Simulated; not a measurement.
# CdSe: energies, forces and stress near the listed structure, part 2 of 2

How do energy, forces, pressure and gap of CdSe change under moves of single atoms, random distortions, further strains and shifts, distortions that keep the symmetry? Each case is one self-consistent run.

DFT PBEsol, scalar-relativistic, plane waves, PAW.

**5. A random distortion, cell strained**

What differs from the listed cell: strain xx, yy, zz, yz, xz, xy = +1.8, +3.7, +2.5, +0.1, +0.3, -0.4 %; atoms moved by 0.15 Å root mean square, at most 0.15 Å.

input.yaml

```yaml
crystal:
  lattice:
    - [-0.0058949207, 3.1862353418, 3.1517868989]
    - [3.1328433256, -0.0101625977, 3.1560545759]
    - [3.1111058055, 3.1687654987, 0.0115749224]
  atoms:
    - { symbol: Cd, position: [-0.0369120487, 0.0270985834, 0.0159041325] }
    - { symbol: Se, position: [0.7869120487, 0.7229014166, 0.7340958675] }
basis:
  ecutwfc: 420
kpoints:
  mp_grid: { grid: [10, 10, 10] }
hamiltonian:
  xc: pbesol
scf:
  occupations: { method: gaussian, width: 0.05 }
output:
  forces: true
  stress: true
  eigenvalues: true
```

The run is started by

```sh
dft run input.yaml --threads 1 --pin off --max-ram 1331MiB --backend cpu --events-out ev --progress --plain --runs-dir out
```

Output:

```text
Warning: RAYON_NUM_THREADS=1 ignored (pool sized by the plan → 1); use --threads N
Engine: dft, x86_64-unknown-linux-gnu
Pseudopotentials: kind: paw
Pseudopotential: Cd, paw, valence charge 20, recommended cutoff 420 eV (normal), Cd.paw
Pseudopotential: Se, paw, valence charge 16, recommended cutoff 420 eV (normal), Se.paw
Functional definition: PBEsol
  exchange = pbesol_x
  correlation = pbesol_c
Crystal: 2 atoms, lattice volume = 62.617 Å³
Basis set: ecut = 420 eV, 1243 PW (Γ), exchange–correlation on 60×60×60 points (8 copies of the dense FFT grid, shifted against one another)
Bands: 22, of which v1, the nominal top of the filled ones, is band 18 counted from 1 (17 counted from 0)
Symmetry: 1 space group operations
Space group: P1 (ITA 1), of the structure as read, at distance tolerance 4.0e-5 Å
k-points: 504 of 1000 (time reversal used)
Non-local potential: Cd, projectors of the file, l = 0: 3, l = 1: 2, l = 2: 2, l = 3: 1
Non-local potential: Se, projectors of the file, l = 0: 2, l = 1: 2, l = 2: 3, l = 3: 1
PAW form: soft (Blöchl's): semilocal exchange-correlation on the pseudo side does not see the compensation charge
PAW frozen core: Cd, regenerated for the run's functional, and the local potential with it (the file was generated under x = pbe(κ = 0.804, μ = 0.2195149727645171), c = pbe(β = 0.06672455060314922))
PAW frozen core: Se, regenerated for the run's functional, and the local potential with it (the file was generated under x = pbe(κ = 0.804, μ = 0.2195149727645171), c = pbe(β = 0.06672455060314922))
PAW one-centre angular grid: Cd, 590 points (default); XC on 64 Gauss nodes
PAW one-centre angular grid: Se, 590 points (default); XC on 64 Gauss nodes
Initial density: superposition of atomic densities (neutral atoms: chi_scale 0, normalization atom), corrected by the library's trained network
Initial wavefunctions: pseudopotential atomic-orbital guess
Functional: x = pbesol(κ = 0.804, μ = 0.12345679012345678), c = pbesol(β = 0.046)
SCF iter   1: F=—  HF=-13609.190508 eV  |F-HF|=—  |Δ(HF+E_count)|=         —  Δρ=4.29e-3  dr2=1.55e-2  ethr=1.77e-3  ⟨swp⟩=5.9  Hψ=48285  notcnv=0
preconditioner: auto → none  [insulator: Δε(μ)=0.273 eV  Ē_g=11.626 eV  σ=0.050 eV  W_gap=1.00  n_scr=14 (ndim 8)  ℏωp=19.9 eV  f_vac=0.232  D(μ)=0.00/eV (n_scr^D=0)  ε∞_Penn≈3.9]
SCF iter   2: F=—  HF=-13609.186247 eV  |F-HF|=—  |Δ(HF+E_count)|=   4.26e-3  Δρ=1.07e-3  dr2=3.67e-4  ethr=4.31e-5  ⟨swp⟩=2.0  Hψ=21672  notcnv=0
SCF iter   3: F=—  HF=-13609.186232 eV  |F-HF|=—  |Δ(HF+E_count)|=   1.53e-5  Δρ=4.83e-4  dr2=8.92e-5  ethr=1.02e-6  ⟨swp⟩=2.0  Hψ=18144  notcnv=0
SCF iter   4: F=—  HF=-13609.186286 eV  |F-HF|=—  |Δ(HF+E_count)|=   5.41e-5  Δρ=2.19e-4  dr2=2.40e-5  ethr=2.48e-7  ⟨swp⟩=2.5  Hψ=16870  notcnv=0
SCF iter   5: F=—  HF=-13609.186287 eV  |F-HF|=—  |Δ(HF+E_count)|=   1.23e-6  Δρ=3.58e-5  dr2=6.23e-7  ethr=6.67e-8  ⟨swp⟩=2.0  Hψ=15120  notcnv=0
SCF iter   6: F=-13609.186288 eV  HF=-13609.186288 eV  |F-HF|=7.20e-8  |Δ(HF+E_count)|=   5.82e-7  Δρ=6.87e-6  dr2=2.93e-8  ethr=2.78e-10  ⟨swp⟩=5.0  Hψ=47458  notcnv=0
SCF 1 converged in 6 iterations: F = -13609.186288 eV  dr2 = 2.93e-8
SCF converged after 6 iterations
Free energy (F): -13609.186288 eV
Harris-Foulkes:  -13609.186288 eV  (|F-HF|=7.20e-8)
Internal energy: -13609.186288 eV  (E = F + TS)
E sigma→0 (E₀):  -13609.186288 eV
Fermi energy:    6.122336 eV
--- Per-component energies (eV) ---
  E_band       = -940.221784
  E_kinetic    = 621.694771
  E_local      = -6649.514780  (includes V_loc(G=0)·N_el)
  E_nonlocal   = -555.813725
  E_hartree    = 3141.705762
  E_xc         = -277.360564
  E_vxc        = -317.224815  (∫ρ·V_xc dr)
  E_paw        = -5882.241954  (= ΣΔE_a)
  E_vpaw       = -322.772396  (= ΣTr[D̂ρ^β])
  E_aug_tail   = -0.000578  (compensation charges beyond the density's cutoff)
  E_ewald      = -4009.005629
  E_core_change = 1.350410  (= ΣΔE_core)
  E_smearing   = -0.000000  (= −TS)
  E_closure    = -0.000000  (closes the sum)
  Σ components = -13609.186288   (vs F -13609.186288, Δ=0.00e0)
--- Forces (eV/Å), atoms counted from 1 ---
  atom   1  Cd    -0.76522652     0.28969475    -0.11804761
  atom   2  Se     0.76524768    -0.28969904     0.11805014
  max |Σ_I F_I| component: 2.12e-5 eV/Å
--- Stress (GPa, compression-positive) ---
       -3.541964      -0.269804       0.469861
       -0.269804      -3.274861      -1.837777
        0.469861      -1.837777      -2.913319
  P = ⅓ Tr σ = -3.2434 GPa (-32.434 kbar)
--- Band table (eV; the first three rows and the last of 504) ---
  k-point 0: bands = ["-95.5205", "-56.6295", "-56.6147", "-56.6103", "-40.6608", "-40.6579", "-40.6257", "-40.6052", "-40.6005", "-6.2638", "-1.9054", "-1.8016", "-1.6431", "-1.5161", "-1.4992", "5.6144", "5.9012", "5.9662", "6.2770", "11.7252", "11.7907", "12.0307"]
  k-point 1: bands = ["-95.5205", "-56.6295", "-56.6147", "-56.6103", "-40.6608", "-40.6579", "-40.6257", "-40.6052", "-40.6005", "-6.2329", "-1.8964", "-1.7774", "-1.6333", "-1.5157", "-1.5008", "4.8468", "5.7093", "5.9262", "7.0571", "11.5684", "11.8431", "12.1530"]
  k-point 2: bands = ["-95.5205", "-56.6295", "-56.6147", "-56.6104", "-40.6608", "-40.6580", "-40.6257", "-40.6052", "-40.6005", "-6.1509", "-1.8640", "-1.7199", "-1.6025", "-1.5117", "-1.5006", "3.7855", "5.4806", "5.8078", "7.8186", "11.4036", "11.9502", "12.5742"]
  k-point 503: bands = ["-95.5205", "-56.6295", "-56.6148", "-56.6104", "-40.6608", "-40.6579", "-40.6257", "-40.6052", "-40.6005", "-5.9782", "-1.7964", "-1.6948", "-1.5106", "-1.4769", "-1.2557", "2.1347", "4.8860", "5.6512", "8.0271", "11.6157", "12.7853", "12.8974"]
```

Run time: 1.7 min. Hardware: 1 thread of an x86-64 CPU, shared host; peak memory 0.86 GiB.

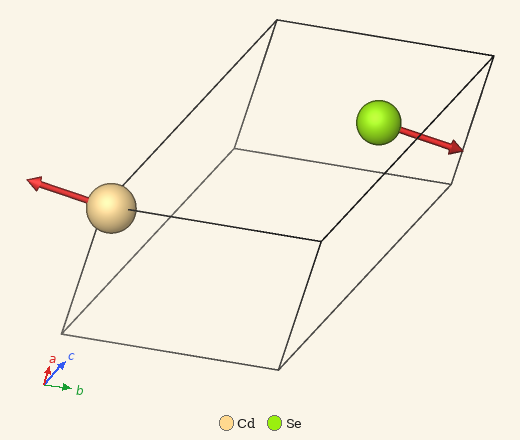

The distorted cell with the forces as red arrows; the longest stands for 0.83 eV/Å.

**6. A random distortion, cell strained**

The change: strain xx, yy, zz, yz, xz, xy = +3.7, -0.4, +1.6, +1.0, +1.3, -3.0 %; atoms moved by 0.03 Å root mean square, at most 0.03 Å.

input.yaml

```yaml
crystal:
  lattice:
    - [-0.0536069351, 3.0893375827, 3.1522167369]
    - [3.2220040012, -0.0599009911, 3.1585107928]
    - [3.0913946644, 2.9650223019, 0.0707083457]
  atoms:
    - { symbol: Cd, position: [0.007929267, -0.0025844622, -0.0050826129] }
    - { symbol: Se, position: [0.742070733, 0.7525844622, 0.7550826129] }
basis:
  ecutwfc: 420
kpoints:
  mp_grid: { grid: [10, 10, 10] }
hamiltonian:
  xc: pbesol
scf:
  occupations: { method: gaussian, width: 0.05 }
output:
  forces: true
  stress: true
  eigenvalues: true
```

The run is started by

```sh
dft run input.yaml --threads 1 --pin off --max-ram 1331MiB --backend cpu --events-out ev --progress --plain --runs-dir out
```

Output:

```text
Warning: RAYON_NUM_THREADS=1 ignored (pool sized by the plan → 1); use --threads N
[... 7 set-up lines as earlier in the session ...]
Crystal: 2 atoms, lattice volume = 60.661 Å³
Basis set: ecut = 420 eV, 1195 PW (Γ), exchange–correlation on 60×64×60 points (8 copies of the dense FFT grid, shifted against one another)
Bands: 22, of which v1, the nominal top of the filled ones, is band 18 counted from 1 (17 counted from 0)
[... 1 set-up line as earlier in the session ...]
Space group: P1 (ITA 1), of the structure as read, at distance tolerance 3.9e-5 Å
k-points: 504 of 1000 (time reversal used)
[... 10 set-up lines as earlier in the session ...]
SCF iter   1: F=—  HF=-13609.336915 eV  |F-HF|=—  |Δ(HF+E_count)|=         —  Δρ=4.34e-3  dr2=1.50e-2  ethr=1.77e-3  ⟨swp⟩=5.9  Hψ=47959  notcnv=0
preconditioner: auto → none  [insulator: Δε(μ)=0.252 eV  Ē_g=11.688 eV  σ=0.050 eV  W_gap=1.00  n_scr=14 (ndim 8)  ℏωp=20.2 eV  f_vac=0.225  D(μ)=0.00/eV (n_scr^D=0)  ε∞_Penn≈4.0]
SCF iter   2: F=—  HF=-13609.332791 eV  |F-HF|=—  |Δ(HF+E_count)|=   4.12e-3  Δρ=1.06e-3  dr2=3.21e-4  ethr=4.16e-5  ⟨swp⟩=2.0  Hψ=21672  notcnv=0
SCF iter   3: F=—  HF=-13609.332805 eV  |F-HF|=—  |Δ(HF+E_count)|=   1.45e-5  Δρ=4.82e-4  dr2=8.58e-5  ethr=8.92e-7  ⟨swp⟩=2.0  Hψ=18144  notcnv=0
SCF iter   4: F=—  HF=-13609.332853 eV  |F-HF|=—  |Δ(HF+E_count)|=   4.78e-5  Δρ=2.15e-4  dr2=2.18e-5  ethr=2.38e-7  ⟨swp⟩=2.9  Hψ=17020  notcnv=0
SCF iter   5: F=—  HF=-13609.332855 eV  |F-HF|=—  |Δ(HF+E_count)|=   2.07e-6  Δρ=3.83e-5  dr2=7.48e-7  ethr=6.06e-8  ⟨swp⟩=2.5  Hψ=17670  notcnv=0
SCF iter   6: F=-13609.332856 eV  HF=-13609.332856 eV  |F-HF|=6.75e-8  |Δ(HF+E_count)|=   5.11e-7  Δρ=7.14e-6  dr2=3.11e-8  ethr=2.78e-10  ⟨swp⟩=5.1  Hψ=47582  notcnv=0
SCF 1 converged in 6 iterations: F = -13609.332856 eV  dr2 = 3.11e-8
SCF converged after 6 iterations
Free energy (F): -13609.332856 eV
Harris-Foulkes:  -13609.332856 eV  (|F-HF|=6.75e-8)
Internal energy: -13609.332856 eV  (E = F + TS)
E sigma→0 (E₀):  -13609.332856 eV
Entropy (-TS):   -0.000000 eV (-0.000 meV/atom)
Fermi energy:    6.534668 eV
--- Per-component energies (eV) ---
  E_band       = -926.171443
  E_kinetic    = 621.886258
  E_local      = -6553.976800  (includes V_loc(G=0)·N_el)
  E_nonlocal   = -555.779621
  E_hartree    = 3100.966781
  E_xc         = -277.547786
  E_vxc        = -317.482249  (∫ρ·V_xc dr)
  E_paw        = -5882.239757  (= ΣΔE_a)
  E_vpaw       = -322.748499  (= ΣTr[D̂ρ^β])
  E_aug_tail   = -0.000596  (compensation charges beyond the density's cutoff)
  E_ewald      = -4063.991745
  E_core_change = 1.350410  (= ΣΔE_core)
  E_smearing   = -0.000000  (= −TS)
  E_closure    = 0.000000  (closes the sum)
  Σ components = -13609.332856   (vs F -13609.332856, Δ=0.00e0)
--- Forces (eV/Å), atoms counted from 1 ---
  atom   1  Cd     0.05746723    -0.14390024     0.08632883
  atom   2  Se    -0.05746941     0.14390346    -0.08632878
  max |Σ_I F_I| component: 3.22e-6 eV/Å
--- Stress (GPa, compression-positive) ---
       -3.608191       1.561584      -0.884889
        1.561584      -2.808020      -0.342603
       -0.884889      -0.342603      -3.188536
  P = ⅓ Tr σ = -3.2016 GPa (-32.016 kbar)
--- Band table (eV; the first three rows and the last of 504) ---
  k-point 0: bands = ["-95.0778", "-56.1811", "-56.1751", "-56.1708", "-40.2859", "-40.2830", "-40.2786", "-40.2718", "-40.2708", "-5.9250", "-1.4053", "-1.3856", "-1.3499", "-1.0809", "-1.0732", "6.1909", "6.2484", "6.3914", "6.6778", "11.8584", "12.1133", "12.6048"]
  k-point 1: bands = ["-95.0778", "-56.1811", "-56.1751", "-56.1709", "-40.2859", "-40.2830", "-40.2786", "-40.2717", "-40.2708", "-5.8916", "-1.3875", "-1.3694", "-1.3346", "-1.0814", "-1.0751", "5.4384", "6.1311", "6.2071", "7.4628", "11.9757", "12.2369", "12.3135"]
  k-point 2: bands = ["-95.0778", "-56.1812", "-56.1752", "-56.1709", "-40.2859", "-40.2830", "-40.2786", "-40.2717", "-40.2708", "-5.8037", "-1.3521", "-1.3308", "-1.2652", "-1.0795", "-1.0777", "4.3843", "5.9342", "6.0011", "8.1164", "11.9701", "12.3175", "12.5688"]
  k-point 503: bands = ["-95.0778", "-56.1812", "-56.1753", "-56.1709", "-40.2859", "-40.2830", "-40.2786", "-40.2717", "-40.2708", "-5.6018", "-1.3196", "-1.2832", "-1.0639", "-1.0526", "-0.8310", "2.2928", "5.4842", "5.7817", "8.4575", "12.5158", "12.7405", "13.4025"]
```

It took 90 s on 1 thread of an x86-64 CPU, shared host; peak memory 0.85 GiB.

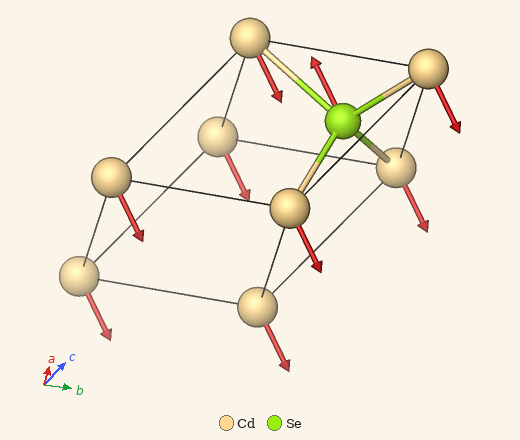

The distorted cell with the forces as red arrows; the longest stands for 0.18 eV/Å.

**7. One atom moved**

Against the listed cell: atom 1 (Cd) moved by 0.37 Å.

input.yaml

```yaml
crystal:
  lattice:
    - [0.0, 3.0702711986, 3.0702711986]
    - [3.0702711986, 0.0, 3.0702711986]
    - [3.0702711986, 3.0702711986, 0.0]
  atoms:
    - { symbol: Cd, position: [-0.0717216773, 0.0892347882, -0.0375455432] }
    - { symbol: Se, position: [0.75, 0.75, 0.75] }
basis:
  ecutwfc: 420
kpoints:
  mp_grid: { grid: [10, 10, 10] }
hamiltonian:
  xc: pbesol
scf:
  occupations: { method: gaussian, width: 0.05 }
output:
  forces: true
  stress: true
  eigenvalues: true
```

The run is started by

```sh
dft run input.yaml --threads 1 --pin off --max-ram 1331MiB --backend cpu --events-out ev --progress --plain --runs-dir out
```

Output:

```text
Warning: RAYON_NUM_THREADS=1 ignored (pool sized by the plan → 1); use --threads N
[... 7 set-up lines as earlier in the session ...]
Crystal: 2 atoms, lattice volume = 57.884 Å³
Basis set: ecut = 420 eV, 1139 PW (Γ), exchange–correlation on 60×60×60 points (8 copies of the dense FFT grid, shifted against one another)
Bands: 22, of which v1, the nominal top of the filled ones, is band 18 counted from 1 (17 counted from 0)
[... 2 set-up lines as earlier in the session ...]
k-points: 504 of 1000 (time reversal used)
[... 10 set-up lines as earlier in the session ...]
SCF iter   1: F=—  HF=-13609.040809 eV  |F-HF|=—  |Δ(HF+E_count)|=         —  Δρ=4.42e-3  dr2=1.44e-2  ethr=1.77e-3  ⟨swp⟩=6.0  Hψ=48311  notcnv=0
preconditioner: auto → none  [insulator: Δε(μ)=0.450 eV  Ē_g=12.000 eV  σ=0.050 eV  W_gap=1.00  n_scr=14 (ndim 8)  ℏωp=20.7 eV  f_vac=0.209  D(μ)=0.00/eV (n_scr^D=0)  ε∞_Penn≈4.0]
SCF iter   2: F=—  HF=-13609.037078 eV  |F-HF|=—  |Δ(HF+E_count)|=   3.73e-3  Δρ=1.15e-3  dr2=3.69e-4  ethr=3.99e-5  ⟨swp⟩=2.0  Hψ=21672  notcnv=0
SCF iter   3: F=—  HF=-13609.037059 eV  |F-HF|=—  |Δ(HF+E_count)|=   1.94e-5  Δρ=5.07e-4  dr2=8.57e-5  ethr=1.03e-6  ⟨swp⟩=2.0  Hψ=18144  notcnv=0
SCF iter   4: F=—  HF=-13609.037098 eV  |F-HF|=—  |Δ(HF+E_count)|=   3.89e-5  Δρ=1.85e-4  dr2=1.46e-5  ethr=2.38e-7  ⟨swp⟩=2.0  Hψ=12382  notcnv=0
SCF iter   5: F=—  HF=-13609.037102 eV  |F-HF|=—  |Δ(HF+E_count)|=   4.06e-6  Δρ=3.45e-5  dr2=5.54e-7  ethr=4.07e-8  ⟨swp⟩=3.0  Hψ=18144  notcnv=0
```

It took 73 s on 1 thread of an x86-64 CPU, shared host.

Time ran out before the run ended; nothing from it is used below.

**8. A change within the space group**

Against the listed cell: strain xx, yy, zz, yz, xz, xy = +0.4, +0.4, +0.4, +0.0, +0.0, +0.0 %.

input.yaml

```yaml
crystal:
  lattice:
    - [0.0, 3.0817233102, 3.0817233102]
    - [3.0817233102, 0.0, 3.0817233102]
    - [3.0817233102, 3.0817233102, 0.0]
  atoms:
    - { symbol: Cd, position: [0.0, 0.0, 0.0] }
    - { symbol: Se, position: [0.75, 0.75, 0.75] }
basis:
  ecutwfc: 420
kpoints:
  mp_grid: { grid: [10, 10, 10] }
hamiltonian:
  xc: pbesol
scf:
  occupations: { method: gaussian, width: 0.05 }
output:
  forces: true
  stress: true
  eigenvalues: true
```

The run is started by

```sh
dft run input.yaml --threads 1 --pin off --max-ram 1331MiB --backend cpu --events-out ev --progress --plain --runs-dir out
```

Output:

```text
Warning: RAYON_NUM_THREADS=1 ignored (pool sized by the plan → 1); use --threads N
[... 7 set-up lines as earlier in the session ...]
Crystal: 2 atoms, lattice volume = 58.534 Å³
Basis set: ecut = 420 eV, 1139 PW (Γ), exchange–correlation on 60×60×60 points (8 copies of the dense FFT grid, shifted against one another)
Bands: 22, of which v1, the nominal top of the filled ones, is band 18 counted from 1 (17 counted from 0)
[... 1 set-up line as earlier in the session ...]
Space group: F-43m (ITA 216), of the structure as read, at distance tolerance 3.9e-5 Å
k-points: 47 of 1000 (time reversal used)
[... 10 set-up lines as earlier in the session ...]
SCF iter   1: F=—  HF=-13609.399536 eV  |F-HF|=—  |Δ(HF+E_count)|=         —  Δρ=4.37e-3  dr2=1.42e-2  ethr=1.77e-3  ⟨swp⟩=5.9  Hψ=4457  notcnv=0
preconditioner: auto → none  [insulator: Δε(μ)=0.357 eV  Ē_g=11.840 eV  σ=0.050 eV  W_gap=1.00  n_scr=14 (ndim 8)  ℏωp=20.6 eV  f_vac=0.216  D(μ)=0.00/eV (n_scr^D=0)  ε∞_Penn≈4.0]
SCF iter   2: F=—  HF=-13609.395646 eV  |F-HF|=—  |Δ(HF+E_count)|=   3.89e-3  Δρ=1.07e-3  dr2=2.95e-4  ethr=3.95e-5  ⟨swp⟩=2.0  Hψ=2021  notcnv=0
SCF iter   3: F=—  HF=-13609.395675 eV  |F-HF|=—  |Δ(HF+E_count)|=   2.87e-5  Δρ=4.85e-4  dr2=8.17e-5  ethr=8.20e-7  ⟨swp⟩=2.0  Hψ=1692  notcnv=0
SCF iter   4: F=—  HF=-13609.395714 eV  |F-HF|=—  |Δ(HF+E_count)|=   3.92e-5  Δρ=2.00e-4  dr2=1.69e-5  ethr=2.27e-7  ⟨swp⟩=2.1  Hψ=1251  notcnv=0
SCF iter   5: F=—  HF=-13609.395719 eV  |F-HF|=—  |Δ(HF+E_count)|=   5.17e-6  Δρ=4.61e-5  dr2=1.10e-6  ethr=4.68e-8  ⟨swp⟩=2.0  Hψ=1661  notcnv=0
SCF iter   6: F=-13609.395720 eV  HF=-13609.395720 eV  |F-HF|=3.90e-8  |Δ(HF+E_count)|=   2.65e-7  Δρ=7.05e-6  dr2=2.90e-8  ethr=2.78e-10  ⟨swp⟩=3.0  Hψ=4319  notcnv=0
SCF 1 converged in 6 iterations: F = -13609.395720 eV  dr2 = 2.90e-8
SCF converged after 6 iterations
Free energy (F): -13609.395720 eV
Harris-Foulkes:  -13609.395720 eV  (|F-HF|=3.90e-8)
Internal energy: -13609.395720 eV  (E = F + TS)
E sigma→0 (E₀):  -13609.395720 eV
Fermi energy:    6.987853 eV
--- Per-component energies (eV) ---
  E_band       = -911.572191
  E_kinetic    = 622.612180
  E_local      = -6471.102252  (includes V_loc(G=0)·N_el)
  E_nonlocal   = -555.909753
  E_hartree    = 3066.651132
  E_xc         = -278.001590
  E_vxc        = -318.091298  (∫ρ·V_xc dr)
  E_paw        = -5882.050190  (= ΣΔE_a)
  E_vpaw       = -322.378436  (= ΣTr[D̂ρ^β])
  E_aug_tail   = -0.000589  (compensation charges beyond the density's cutoff)
  E_ewald      = -4112.945068
  E_core_change = 1.350410  (= ΣΔE_core)
  E_smearing   = -0.000000  (= −TS)
  E_closure    = -0.000000  (closes the sum)
  Σ components = -13609.395720   (vs F -13609.395720, Δ=0.00e0)
--- Forces (eV/Å), atoms counted from 1 ---
  atom   1  Cd    -0.00000000     0.00000000    -0.00000000
  atom   2  Se     0.00000000    -0.00000000    -0.00000000
  max |Σ_I F_I| component: 9.25e-17 eV/Å
--- Stress (GPa, compression-positive) ---
       -1.899300       0.000000      -0.000000
        0.000000      -1.899300       0.000000
       -0.000000       0.000000      -1.899300
  P = ⅓ Tr σ = -1.8993 GPa (-18.993 kbar)
--- Band table (eV; the first three rows and the last of 47) ---
  k-point 0: bands = ["-94.6461", "-55.7446", "-55.7446", "-55.7446", "-39.8675", "-39.8675", "-39.8675", "-39.8646", "-39.8646", "-5.6240", "-0.9962", "-0.9962", "-0.9962", "-0.6565", "-0.6565", "6.7825", "6.7825", "6.7825", "7.1866", "12.6477", "12.6477", "12.6477"]
  k-point 1: bands = ["-94.6461", "-55.7446", "-55.7446", "-55.7446", "-39.8675", "-39.8675", "-39.8675", "-39.8646", "-39.8646", "-5.5916", "-0.9860", "-0.9860", "-0.9678", "-0.6571", "-0.6571", "5.8443", "6.7054", "6.7054", "8.0072", "12.4610", "12.7774", "12.7774"]
  k-point 2: bands = ["-94.6461", "-55.7447", "-55.7446", "-55.7446", "-39.8676", "-39.8675", "-39.8675", "-39.8646", "-39.8646", "-5.5059", "-0.9607", "-0.9607", "-0.8747", "-0.6567", "-0.6567", "4.7168", "6.5157", "6.5157", "8.7175", "12.3942", "13.0451", "13.0451"]
  k-point 46: bands = ["-94.6461", "-55.7448", "-55.7448", "-55.7447", "-39.8676", "-39.8675", "-39.8675", "-39.8646", "-39.8645", "-5.1694", "-0.8251", "-0.8181", "-0.7001", "-0.6418", "-0.2338", "2.9287", "4.7020", "4.7337", "11.4544", "11.4763", "13.5757", "14.4043"]
```

Wall time 9.8 s (1 thread of an x86-64 CPU, shared host); peak memory 0.39 GiB.

**9. Summary of results**

The summary covers parts 1 to 2.

| step | case | energy (meV/atom) | pressure (GPa) | largest force (eV/Å) | gap on the mesh (eV) |
| --- | --- | --- | --- | --- | --- |
| 2 | a distortion of lower symmetry | +0.0 | 3.9 | 0.00 | 0.47 |
| 3 | a single atom displaced | -23.8 | -1.4 | 0.19 | 0.40 |
| 4 | a distortion that keeps the symmetry | -29.5 | 0.3 | 0.00 | 0.49 |
| 5 | a random distortion, cell strained | +82.2 | -3.2 | 0.83 | 0.31 |
| 6 | a random distortion, cell strained | +8.9 | -3.2 | 0.18 | 0.29 |
| 7 | one atom moved | timeout |  |  |  |
| 8 | a change within the space group | -22.6 | -1.9 | 0.00 | 0.40 |

Energies are counted from step 2, with the smearing taken to zero. 

In words: Among the distorted cells of the listed formula and level the largest force, 0.83 eV/Å, comes in step 5, shared by 2 atoms. The pressure is 3.9 GPa in the smallest cell and -3.2 GPa in the largest; between them shape and moved atoms count too. Among the distorted cells of the listed formula and level the gap runs from 0.29 eV to 0.49 eV.

These are semilocal Kohn-Sham gaps, which aren't the measured quantity. Such gaps usually fall short of the measured ones.
